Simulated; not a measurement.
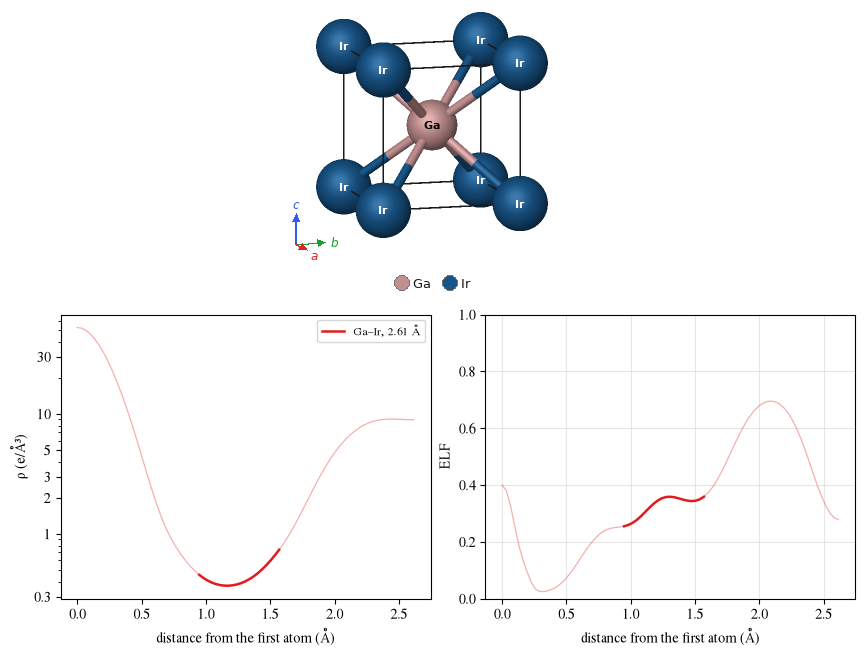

GaIr. Valence charge density (pseudo) and ELF along straight lines between neighbouring atoms. Thin, pale parts lie inside the atomic spheres. The structure is drawn too.

Space group Pm-3m; computed without spin polarisation.

Method: DFT PBEsol, scalar-relativistic, plane waves, PAW.

Core electrons are frozen (PAW), and the valence fields are smoothed inside the atomic spheres.

Question: What can be read from the curves?

Answer: Ga–Ir (2.61 Å): ρ is about 0.4 e/Å³ halfway; the ELF is about 0.35 at the midpoint.

Run time: the PBEsol cell relaxation behind this needed 6.1 s of wall time on one thread of Intel Xeon 6975P-C (Granite Rapids). Shared host; development build.
